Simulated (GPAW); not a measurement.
# S K edge of the forms of CdS

Can the S K edge tell the forms of CdS apart?

Each spectrum comes from a core-hole supercell calculation (GPAW, PBE, full core hole (charged cell), supercells with 7.1 to 7.2 Å between holes, Gaussian full width 0.9 eV up to 4 eV, rising linearly to 3.5 eV at 25 eV). Logs are left out.

The database entry behind the starting cell differs from later determinations by our own check (about 0.35 % long), so it need not match the best structure at ambient conditions.

## 1. The absorbers

| crystal | absorber's surroundings | own zero (eV) | rising edge (eV) | first and strongest maxima up to 24 eV above its own zero, eV (height) |
| --- | --- | --- | --- | --- |
| CdS (Hawleyite, F-43m) | 4 Cd at 2.53 Å (tetrahedral, site symmetry -43m) | 2465.4 | 2467.2 | 3.0 eV (2.35), 6.1 eV (1.67) and 14.3 eV (1.44) |
| CdS (Greenockite, P6_3mc) | 1 Cd at 2.53 Å and 3 Cd at 2.54 Å (tetrahedral, site symmetry 3m) | 2465.4 | 2467.1 | 2.8 eV (2.16), 4.4 eV (1.95), 6.2 eV (1.74) and 13.8 eV (1.28) |

Volume per atom: 24.81 Å³ (F-43m) and 25.12 Å³ (P6_3mc).

The rising edge is the photon energy at which the scaled intensity first reaches 0.6 (total-energy differences plus the lowest empty eigenvalue of the charged cell, less 16.9 eV, the free-atom term for the hole's spin); it carries a common error. Such values are good to a few eV.

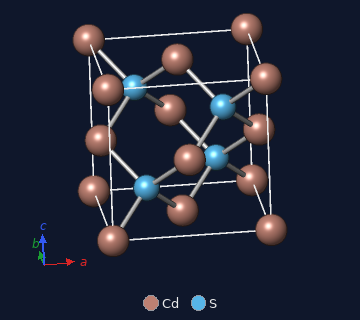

CdS (Hawleyite, F-43m) (cadmium pink, sulfur blue). Bonds to atoms that aren't drawn are left out. Some periodic images of atoms are drawn too.

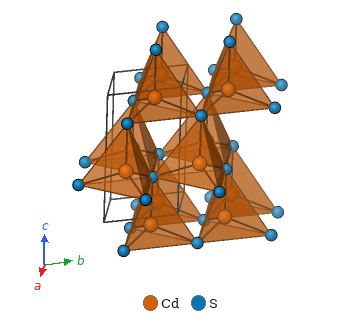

CdS (Greenockite, P6_3mc) (cadmium orange, sulfur blue). 2×2×1 cells are drawn. Some periodic images of atoms are drawn too.

## 2. The spectra

Energy from 2465.4 eV, the lowest zero; each curve has a mean of 1 over its first 20 eV:

| E (eV) | CdS F-43m | CdS P6_3mc |
| --- | --- | --- |
| -2.0 | 0.00 | 0.00 |
| -0.5 | 0.00 | 0.00 |
| 1.0 | 0.16 | 0.16 |
| 2.5 | 1.78 | 1.97 |
| 4.0 | 1.71 | 1.63 |
| 5.5 | 1.39 | 1.39 |
| 7.0 | 1.24 | 1.21 |
| 8.5 | 0.93 | 0.73 |
| 10.0 | 0.47 | 0.56 |
| 11.5 | 0.56 | 0.69 |
| 13.0 | 1.07 | 1.17 |
| 14.5 | 1.43 | 1.22 |
| 16.0 | 1.01 | 0.97 |
| 17.5 | 0.70 | 0.79 |
| 19.0 | 0.69 | 0.69 |
| 20.5 | 0.78 | 0.76 |
| 22.0 | 0.90 | 0.97 |
| 23.5 | 1.12 | 1.18 |
| 25.0 | 1.29 | 1.25 |
| 26.5 | 1.25 | 1.19 |
| 28.0 | 1.10 | 1.09 |
| 29.5 | 1.02 | 1.09 |
| 31.0 | 1.06 | 1.09 |

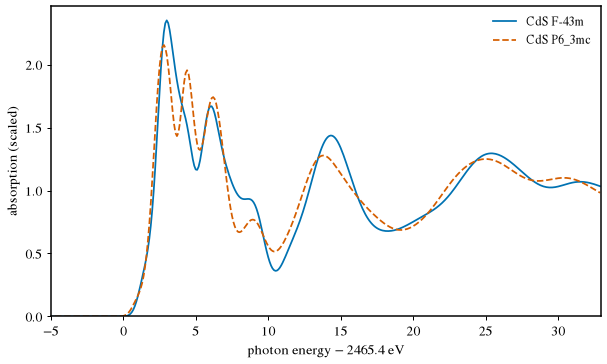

The S K edges.

## 3. Reading

After the best relative shift (up to 4 eV allowed) the shapes differ by 14 % r.m.s. (of the curve's own r.m.s. level). Between 0 and 20 eV on the axis shown, they part most near 3.6 eV, where CdS (Hawleyite, F-43m) is higher by 0.5. The rising edges coincide within 0.3 eV. The computed edges of the forms differ. How much of a difference is left by the finite cells wasn't tested for these crystals. A K edge sees empty p states on the absorber.

 Lifetime broadening is put in by hand, and intensities beyond about 20 eV depend on it. Meshes are coarse enough for small ripples in CdS (Hawleyite, F-43m) and CdS (Greenockite, P6_3mc). The structures are entries of the Crystallography Open Database, used as given.

Wall times in the study that this comes from, which may hold more runs than are used here (GPAW, PBE, CdS, cutoff 430 eV), on shared hosts:

| run | atoms | k-mesh | spectrum's k-mesh | empty bands | core hole | hardware | wall time |
| --- | --- | --- | --- | --- | --- | --- | --- |
| SCF | 4 | 7×7×4 | – | – | – | 4 MPI ranks of Intel Xeon Platinum 8488C (Sapphire Rapids) | 12 s |
| SCF | 12 | 3×3×3 | – | – | – | 4 MPI ranks of Intel Xeon Platinum 8488C (Sapphire Rapids) | 31 s |
| core-level spectrum | 12 | 3×3×3 | 4×4×4 | 182 | FCH | 4 MPI ranks of Intel Xeon Platinum 8488C (Sapphire Rapids) | 4.1 min |
| SCF | 2 | 7×7×7 | – | – | – | 4 MPI ranks of Arm Neoverse V1 | 4.3 s |
| SCF | 12 | 3×2×3 | – | – | – | 4 MPI ranks of Arm Neoverse V1 | 26 s |
| core-level spectrum | 12 | 3×2×3 | 3×3×3 | 179 | FCH | 4 MPI ranks of Arm Neoverse V1 | 3.2 min |

[Hosts, paths, dates, database ids (printed as entryN), source tags and the programs' standing remarks are cut or masked in the printed files.]
